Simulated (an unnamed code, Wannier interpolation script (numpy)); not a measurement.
## Gd: Hall response at cheaper and tighter settings

Aim: repeat the whole chain for Gd with tighter settings, and see what each step buys.

Calculated with the unnamed code; PBE with U = 6 eV on Gd, plane waves, spinors with spin–orbit coupling; Wannier interpolation.

### 1. The structure

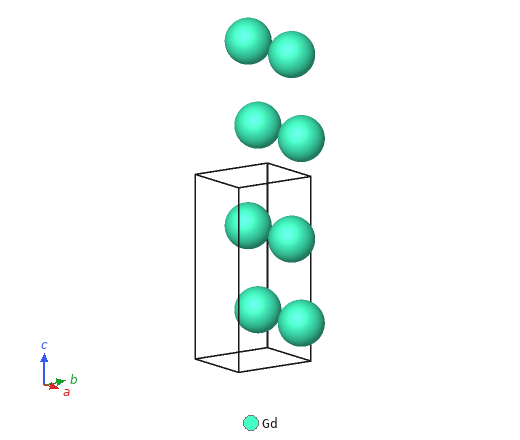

The cell as given, slightly off an axis (gadolinium teal). 2×1×2 cells are drawn.

The cell is taken from the Crystallography Open Database. 

### 2. The state with spin–orbit coupling, the unnamed code

Anomalous and spin Hall currents need spin–orbit coupling here, so the states are spinors from the start. The run fixes the density and the energy scale for the windows of the Wannier step. With the coupling on, the direction of the moments lowers the symmetry and decides which components may be finite. A path through the zone is solved too, as a test for the model.

Starting order: parallel moments, majority spin along (0.00, 0.00, 1.00).

Contents of input.yaml:

```yaml
crystal:
  lattice:
    - [3.636, 0.0, 0.0]
    - [-1.818, 3.1488683682, 0.0]
    - [0.0, 0.0, 5.7826]
  atoms:
    - { symbol: Gd, position: [0.3333333333, 0.6666666667, 0.25], spin: 7.0, spin_axis: [0.0, 0.0, 1.0] }
    - { symbol: Gd, position: [0.6666666667, 0.3333333333, 0.75], spin: 7.0, spin_axis: [0.0, 0.0, 1.0] }
kpoints:
  mp_grid: { grid: [5, 5, 3] }
  band_path:
    path:
      - [0.0, 0.0, 0.0]
      - [0.5, 0.0, 0.0]
      - [0.3333333333, 0.3333333333, 0.0]
      - [0.0, 0.0, 0.0]
      - [0.0, 0.0, 0.5]
      - [0.5, 0.0, 0.5]
    npoints: 15
scf:
  occupations: { method: fermi_dirac, width: 0.05 }
  n_extra_bands: 46
  max_iter: 120
hamiltonian:
  xc: pbe
  hubbard: { sites: [{ species: Gd, l: f, u_eff: 6.0 }] }
magnetization:
  noncollinear: true
  spin_orbit: true
output:
  write_bands: true
  eigenvalues: true
checkpoint:
  write: ck
```

Run with:

```console
> dft run input.yaml --threads 4 --pin off --max-ram 8192MiB --backend cpu --events-out ev --progress --plain --runs-dir out
```

Numbers of over 12 decimals in the logs are rounded to 6 here.

The log of the run:

```text
Gd: projections on atomic orbitals take those of the free atom [Kr 4d10] 4f7 5s2 5p6 5d1 6s2, of charge +0.00 (hamiltonian.pseudopotentials.projection_atoms); the dataset's partial waves leave at most 3.2e-4 of an orbital's norm unspanned inside its sphere
scf.n_extra_bands = 46 over 36 filled bands (N_el = 36.0): the run solves 82 bands
Engine: dft, aarch64-unknown-linux-gnu
Pseudopotentials: kind: paw_fr
[...]
k-point 1: bands = [... 32 lower, 9.2959, 10.3908, 12.5557, 13.0270, 13.2054, 13.3733, 13.5325, 13.5653, ... 42 higher]
  k-point 2: bands = [... 32 lower, 10.4349, 11.6602, 12.2095, 12.3794, 13.0902, 13.3168, 13.3822, 13.9154, ... 42 higher]
  k-point 9: bands = [... 32 lower, 11.3815, 11.4982, 11.8159, 11.9095, 12.4422, 12.6965, 12.8698, 12.8989, ... 42 higher]
Occupation matrices written to <dir>
[key lines of the parts left out:]
SCF converged after 14 iterations
Magnetization: |M| = 15.5366 μB,  M = (+0.0000, +0.0000, +15.5366) μB
Free energy (F): -18684.560999 eV
Fermi energy:    12.411715 eV
```

Wall time 50 s (4 threads of Arm Neoverse N1, shared host); peak memory 1.1 GiB; 3.3 min of CPU time.

Read from the output:

```yaml
fermi_energy: 12.41 eV
magnetization: 15.54 μB
```

The run ends ferromagnetic, in the typed pattern.

### 3. Wannier functions

Hall sums need up to millions of k-points, far too many to solve directly. Wannier functions carry the Hamiltonian from a coarse mesh to any point. States in the frozen window are kept exactly on the mesh, and the wide outer window gives the s and p orbitals states to project on.

Trial orbitals: Gd 6s, Gd 6p, Gd 5d and Gd 4f (64 spinor functions). The windows are counted from the Fermi energy of the run before: outer to 24.1 eV above it, frozen to 2.0 eV.

Contents of input.yaml:

```yaml
crystal:
  lattice:
    - [3.636, 0.0, 0.0]
    - [-1.818, 3.1488683682, 0.0]
    - [0.0, 0.0, 5.7826]
  atoms:
    - { symbol: Gd, position: [0.3333333333, 0.6666666667, 0.25], spin: 7.0, spin_axis: [0.0, 0.0, 1.0] }
    - { symbol: Gd, position: [0.6666666667, 0.3333333333, 0.75], spin: 7.0, spin_axis: [0.0, 0.0, 1.0] }
  symmetry: { detect: false, analysis: as_solved }
kpoints:
  mp_grid: { grid: [5, 5, 3] }
scf:
  occupations: { method: fermi_dirac, width: 0.05 }
  n_extra_bands: 46
  max_iter: 120
hamiltonian:
  xc: pbe
  hubbard: { sites: [{ species: Gd, l: f, u_eff: 6.0 }] }
magnetization:
  noncollinear: true
  spin_orbit: true
checkpoint:
  read: ck
output:
  wannier:
    kmesh: [4, 4, 3]
    projections:
      - { species: Gd, l: s, shell: 6 }
      - { species: Gd, l: p, shell: 6 }
      - { species: Gd, l: d, shell: 5 }
      - { species: Gd, l: f, shell: 4 }
    seedname: w
    disentanglement:
      window: [3.66, 36.54]
      frozen_window: [3.66, 14.41]
      conv_tol: 1.0e-07
      mix: 1.0
    minimise: true
    conv_tol: 1.0e-05
    max_iter: 1500
    write_tb: true
    ahc: { kmesh: [12, 12, 9], sigma_tolerance_s_per_cm: 50.0 }
```

The log of the run:

```text
[...]
WARN: <dir> 680 periodic images of 676 elements of H(R) lie 4.88e-4 to 1.95e-3 Å beyond their element's nearest image, near the 9.77e-4 Å window within which an element is shared among its images; whether they share it moves the interpolated H(k) by 9.7e-2 eV (Frobenius norm, root mean square over the Brillouin zone); at the model's own mesh points H(k) does not change
[key lines of the parts left out:]
SCF converged after 4 iterations
Magnetization: |M| = 15.5366 μB,  M = (-0.0000, -0.0000, +15.5366) μB
Free energy (F): -18684.560999 eV
Fermi energy:    12.411709 eV
```

It took 4.5 min on 4 threads; peak memory 1.4 GiB; 18 min of CPU time.

Numbers from this step:

| Item | Value |
| --- | --- |
| gauge-invariant spread | 58.98 Å² |
| total spread | 76.14 Å² |
| line searches of the spread | 85 |
| subspace iterations | 705 |
| mean miss of frozen states between mesh points | 0.002815 eV |

The run warns that some states missed the solver's threshold; the test on the path below shows whether that reached the model.

### 4. Berry-phase sums

The Berry curvature peaks sharply where spin–orbit coupling splits states near the Fermi energy, so the sum is repeated on finer meshes, and a temperature smooths the occupation step.

A script picks the subspace from the projections, lowers the spread by a short descent, and takes spin and orbital operators from the orthonormalised projections. Pairs of states closer than 0.02 eV are damped in the spin and orbital sums (the key broadening serves the optics alone). Meshes are rounded to multiples of the Wannier mesh, and the results are averaged over the point group, which imposes its zeros and equalities. The tops of the windows are set anew from the energies on the Wannier mesh. Vectors are given as (σ_yz, σ_zx, σ_xy). The axis is that of the majority spin, which the programs print as a positive magnetization (up less down electrons); the magnetic moment of electrons points against their spin, so papers that count along it give the other sign.

Contents of berry.in:

```
seed = w
model = projections
fermi_energy = 12.41171
temperature = 300
threads = 4
electrons = 20
moments = 0.000 -0.000 6.912  -0.000 0.000 6.912
meshes = 24 24 18  48 48 36  72 72 54
reduce_mesh = true
outer_window = 3.66 36.51
frozen_window = 3.66 14.41
subspace_iterations = 15
spread_steps = 150
start = atomic
broadening = 0.05
plane = -0.5 -0.5 -0.0  1 0 0  0 1 0
plane_points = 61
node_window = 0.2
node_mesh = 10
tight_binding_limit = true
bands_file = bands.tsv
path = 0 0 0  0.5 0 0  0.33333333 0.33333333 0  0 0 0  0 0 0.5  0.5 0 0.5
check_window = 1.5
```

Run with:

```console
> python berry.py berry.in
```

The log of the run:

```text
Wannier interpolation of Berry-phase quantities

 bands 107, functions 64, k-points 48 (4 4 3), neighbours 8
 states in the outer window: 87 to 90; frozen: 25 to 27
 subspace: Omega_I = 59.2291 A^2 after 15 iterations; least singular value of the projections 4.60e-02; spread descent 150 steps; share on the trial orbitals 0.9944
 total spread 77.3600 A^2
   n      centre (A)                     spread (A^2)
   1   -0.0637    1.4028    1.8790     1.7435
   2    0.1503    2.9075    1.3288     1.8249
   3    1.8906    1.7587    3.8903     1.7694
   4    1.6783    0.2414    4.2364     1.8162
   5   -0.3043    2.3214    0.6650     1.8510
   6    0.5784    2.4357    2.0788     1.8819
[...]
sums are averaged over 24 operations of the point group (12 with time reversal)
 Fermi level of the model for 20 electrons at 300 K: 12.3148 eV (-97 meV from the typed one)

 bands on the path within 1.5 eV of the Fermi level: miss against the run's own, r.m.s. 26.0 meV, largest 113 meV (1126 levels)
 model ready after 113 s

 anomalous Hall conductivity at the Fermi level (S/cm)
   mesh            T = 0: yz          zx          xy    |  T: yz          zx          xy       seconds   points summed
   24   24   18          0.0         0.0       440.8  |         0.0         0.0       526.6      63.0     10368
   48   48   36          0.0         0.0       642.3  |         0.0         0.0       239.7      39.1      6384
   72   72   54          0.0         0.0       613.9  |         0.0         0.0       394.2     109.7     17760
 mesh 24 24 18: spin Hall z:xy x:yz y:zx     -48.5     166.6     190.3; orbital    2402.1    2931.2    2637.7; Nernst   0.000   0.000  -2.573
 mesh 48 48 36: spin Hall z:xy x:yz y:zx    -141.0     163.9     191.1; orbital    2479.5    2917.3    2520.0; Nernst   0.000   0.000   1.832
 mesh 72 72 54: spin Hall z:xy x:yz y:zx    -120.2     164.9     191.4; orbital    2464.0    2920.3    2556.4; Nernst   0.000   0.000  -0.433
 without the off-diagonal position elements, mesh 48 48 36, at T:         0.0         0.0       238.7
 largest part removed by the averaging on the shifted mesh 24 24 18 (noise of model and mesh): ahc 32, shc 12, ohc 59

 at the Fermi level, T = 300 K: states below 20.000, density of states 1.748 /eV a cell
 anomalous Nernst conductivity yz zx xy (A/(m K)):     0.000     0.000    -0.433
 plasma energies xx yy zz (eV):    3.023    3.023    3.187
 spin moment of the model (muB):    0.000    0.000   15.485
 orbital moment about the atoms (muB):   0.0000   0.0000  -0.0445
 spin Hall conductivity ((hbar/e) S/cm); rows current, columns field
   x         0.0        0.0        0.0
             0.0        0.0      164.9
             0.0     -191.4        0.0
   y         0.0        0.0     -164.9
             0.0        0.0        0.0
           191.4        0.0        0.0
   z         0.0     -120.2        0.0
           120.2        0.0        0.0
             0.0        0.0        0.0
 orbital (atom-centred) Hall conductivity ((hbar/e) S/cm); rows current, columns field
   x         0.0        0.0        0.0
             0.0        0.0     2920.3
             0.0    -2556.4        0.0
   y         0.0        0.0    -2920.3
             0.0        0.0        0.0
          2556.4        0.0        0.0
   z         0.0     2464.0        0.0
         -2464.0        0.0        0.0
             0.0        0.0        0.0
[...]
curvature map on 61 x 61 points: largest |Omega| x y z (A^2)      575.6      870.8     2834.6

 touching points of neighbouring bands within 0.2 eV: 11 found (13 s; the search isn't exhaustive)
    k (fractional)              lower band  E-EF (eV)  Chern number
  -0.3037  -0.3680   0.0974       20       0.011 line or unresolved
   0.2198   0.4244   0.4215       20      -0.129 line or unresolved
  -0.4528  -0.2905  -0.4986       21       0.089 line or unresolved
  -0.2885  -0.4532   0.4992       21       0.089 line or unresolved
   0.3710   0.2161   0.4254       20      -0.128 line or unresolved
   0.2350   0.3204   0.4988       21       0.089 line or unresolved
  -0.2336  -0.3393  -0.4972       21       0.069 line or unresolved
   0.1418  -0.3615  -0.0110       20       0.035       -1
   0.3032   0.3682   0.1018       20       0.015 line or unresolved
  -0.3639   0.2034   0.0297       20       0.040       +1
   0.3591   0.2799   0.2117       20      -0.017       +1

 done after 394 s
```

It took 6.6 min on 4 threads; peak memory 0.74 GiB.

Counting electrons on the dense mesh moves the Fermi energy by -97 meV from the typed one; the mesh and smearing of the self-consistent run and the miss of the model all enter. All sums of the script use the moved value.

The model follows the run's bands within 1.5 eV of the Fermi energy to 26 meV r.m.s. and 113 meV at worst, inside the 50 and 400 meV that were set as limits.

On the meshes from coarse to fine the Hall conductivity along the spin axis at 300 K reads 527, 240 and 394 S/cm. The last step changes it by about 39 %, so the sum is not converged.

On the meshes from coarse to fine the spin Hall component z:xy at 300 K reads -48, -141 and -120 (hbar/e) S/cm. The last step changes it by about 17 %, so the sum is not converged.

T = 300 K, mesh [72, 72, 54]. Table of anomalous Hall conductivity, xy by shift of the Fermi energy, zero at the neutral filling:

```csv
shift of the Fermi energy (eV),"anomalous Hall conductivity, xy (S/cm)"
-1.4,-344
-1.2,-270
-1.0,110
-0.8,28.3
-0.6,290
-0.4,241
-0.2,353
0.0,394
0.2,1165
0.4,562
0.6,603
0.8,412
1.0,947
1.2,456
1.4,356
```

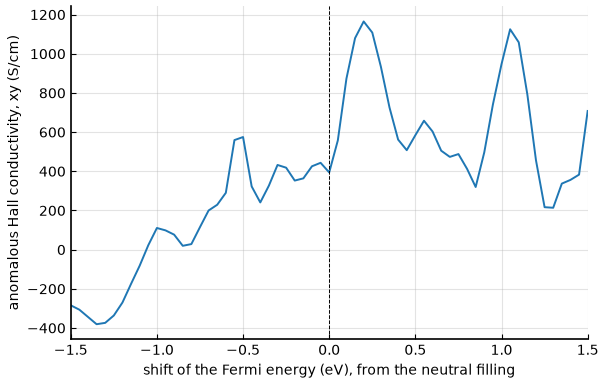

Anomalous Hall conductivity, xy, plotted against shift of the Fermi energy.

T = 300 K, mesh [72, 72, 54]. The spin Hall conductivity, z:xy by shift of the Fermi energy, zero at the neutral filling:

```csv
shift of the Fermi energy (eV),"spin Hall conductivity, z:xy ((hbar/e) S/cm)"
-1.4,276
-1.2,303
-1.0,189
-0.8,420
-0.6,651
-0.4,331
-0.2,164
0.0,-120
0.2,257
0.4,211
0.6,157
0.8,57.5
1.0,-427
1.2,-363
1.4,-372
```

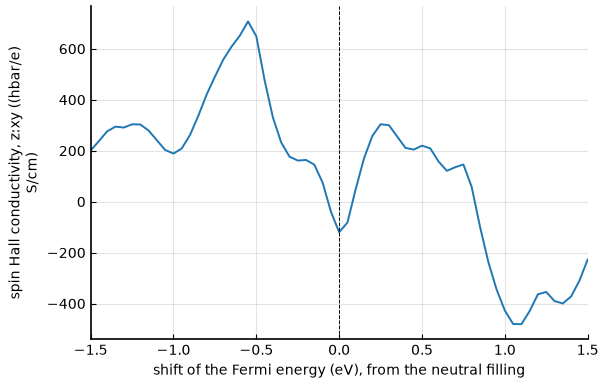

Spin Hall conductivity, z:xy, plotted against shift of the Fermi energy.

### 5. The state with spin–orbit coupling, the unnamed code

The chain is run anew with the self-consistent mesh and the top of the frozen window raised together, so their effects aren't told apart.

Starting order: parallel moments, majority spin along (0.00, 0.00, 1.00).

input.yaml, the sections that differ from step 3:

```yaml
crystal:
  lattice:
    - [3.636, 0.0, 0.0]
    - [-1.818, 3.1488683682, 0.0]
    - [0.0, 0.0, 5.7826]
  atoms:
    - { symbol: Gd, position: [0.3333333333, 0.6666666667, 0.25], spin: 7.0, spin_axis: [0.0, 0.0, 1.0] }
    - { symbol: Gd, position: [0.6666666667, 0.3333333333, 0.75], spin: 7.0, spin_axis: [0.0, 0.0, 1.0] }
kpoints:
  mp_grid: { grid: [7, 7, 4] }
  band_path:
    path:
      - [0.0, 0.0, 0.0]
      - [0.5, 0.0, 0.0]
      - [0.3333333333, 0.3333333333, 0.0]
      - [0.0, 0.0, 0.0]
      - [0.0, 0.0, 0.5]
      - [0.5, 0.0, 0.5]
    npoints: 15
output:
  write_bands: true
  eigenvalues: true
checkpoint:
  write: ck
# scf, hamiltonian, magnetization: as in step 3
```

Run with:

```console
> dft run input.yaml --threads 4 --pin off --max-ram 8192MiB --backend cpu --events-out ev --progress --plain --runs-dir out
```

The log of the run:

```text
[...]
Crystal: 2 atoms, lattice volume = 66.207 Å³
Basis set: ecut = 420 eV, 1291 PW (Γ)
Bands: 82, of which v1, the nominal top of the filled ones, is band 36 counted from 1 (35 counted from 0)
Symmetry: 12 space group operations + 12 with time reversal
[...]
k-points: 24 of 196 (time reversal used)
Projection manifold: j_resolved (fully-relativistic pseudo-atomic orbitals)
[...]
k-point 1: bands = [... 32 lower, 9.5124, 10.6300, 12.6965, 13.2300, 13.2568, 13.4060, 13.6835, 13.6879, ... 42 higher]
  k-point 2: bands = [... 32 lower, 9.6756, 9.6756, 12.6238, 12.6238, 13.3002, 13.3002, 13.4586, 13.4586, ... 42 higher]
  k-point 23: bands = [... 32 lower, 11.7525, 11.8446, 11.8596, 11.8789, 12.2825, 12.3577, 12.7385, 12.8351, ... 42 higher]
Occupation matrices written to <dir>
[key lines of the parts left out:]
SCF converged after 20 iterations
Magnetization: |M| = 15.5682 μB,  M = (-0.0000, -0.0000, +15.5682) μB
Free energy (F): -18684.552772 eV
Fermi energy:    12.319485 eV
```

Elapsed: 79 s, on 4 threads; peak memory 1.1 GiB.

Read from the output:

* Fermi energy: 12.32 eV
* magnetization: 15.57 μB

The run ends ferromagnetic, in the typed pattern.

Against the run before, the free energy moves by 4.1 meV an atom.

### 6. Wannier functions

The Wannier step is made anew for this run.

Trial orbitals: Gd 6s, Gd 6p, Gd 5d and Gd 4f (64 spinor functions). The windows are counted from the Fermi energy of the run before: outer to 24.1 eV above it, frozen to 3.0 eV.

Contents of input.yaml:

```yaml
crystal:
  lattice:
    - [3.636, 0.0, 0.0]
    - [-1.818, 3.1488683682, 0.0]
    - [0.0, 0.0, 5.7826]
  atoms:
    - { symbol: Gd, position: [0.3333333333, 0.6666666667, 0.25], spin: 7.0, spin_axis: [0.0, 0.0, 1.0] }
    - { symbol: Gd, position: [0.6666666667, 0.3333333333, 0.75], spin: 7.0, spin_axis: [0.0, 0.0, 1.0] }
  symmetry: { detect: false, analysis: as_solved }
kpoints:
  mp_grid: { grid: [7, 7, 4] }
scf:
  occupations: { method: fermi_dirac, width: 0.05 }
  n_extra_bands: 46
  max_iter: 120
hamiltonian:
  xc: pbe
  hubbard: { sites: [{ species: Gd, l: f, u_eff: 6.0 }] }
magnetization:
  noncollinear: true
  spin_orbit: true
checkpoint:
  read: ck
output:
  wannier:
    kmesh: [4, 4, 3]
    projections:
      - { species: Gd, l: s, shell: 6 }
      - { species: Gd, l: p, shell: 6 }
      - { species: Gd, l: d, shell: 5 }
      - { species: Gd, l: f, shell: 4 }
    seedname: w
    disentanglement:
      window: [3.68, 36.45]
      frozen_window: [3.68, 15.32]
      conv_tol: 1.0e-07
      mix: 0.5
    minimise: true
    conv_tol: 1.0e-05
    max_iter: 1500
    write_tb: true
    ahc: { kmesh: [12, 12, 9], sigma_tolerance_s_per_cm: 25.0 }
```

The log of the run:

```text
[...]
Crystal: 2 atoms, lattice volume = 66.207 Å³
Basis set: ecut = 420 eV, 1291 PW (Γ)
Bands: 82, of which v1, the nominal top of the filled ones, is band 36 counted from 1 (35 counted from 0)
Symmetry: 1 space group operations
k-points: 196
Projection manifold: j_resolved (fully-relativistic pseudo-atomic orbitals)
[...]
k-point 1: bands = [... 32 lower, 9.5124, 10.6299, 12.6965, 13.2299, 13.2568, 13.4060, 13.6835, 13.6879, ... 42 higher]
  k-point 2: bands = [... 32 lower, 9.6755, 9.6755, 12.6238, 12.6238, 13.3002, 13.3002, 13.4586, 13.4586, ... 42 higher]
  k-point 195: bands = [... 32 lower, 10.6602, 11.5128, 11.7445, 12.1711, 12.6103, 13.0249, 13.1365, 13.4462, ... 42 higher]
Occupation matrices written to <dir>
[...]
[key lines of the parts left out:]
SCF converged after 3 iterations
Magnetization: |M| = 15.5682 μB,  M = (+0.0000, -0.0000, +15.5682) μB
Free energy (F): -18684.552772 eV
Fermi energy:    12.319479 eV
```

The job ended after 7.1 min (4 threads; peak memory 2.6 GiB; 28 min of CPU time).

Numbers from this step:

* gauge-invariant spread: 59.15 Å²
* total spread: 77.24 Å²
* line searches of the spread: 77
* subspace iterations: 447
* mean miss of frozen states between mesh points: 0.002190 eV

The run warns that some states missed the solver's threshold; the test on the path below shows whether that reached the model.

(Continued in part 2 of 2.)

[Logs and program files are shortened in this print: banners, set-up blocks, solver, clock and traceback lines can be left out without a mark of their own.]

[Logs are printed without paths, hosts, clocks, repeated set-up lines and the standing remarks that a program may print on its own settings, such as how far it seeks lower states.]

[Hosts, paths, dates, database ids (printed as entryN), source tags and the programs' standing remarks are cut or masked in the printed files.]

[Where a cell is said to come from a database of computed structures, the database is the Materials Project.]

[Lattice constants of own cells that a recipe calls measured were typed without a cited source.]
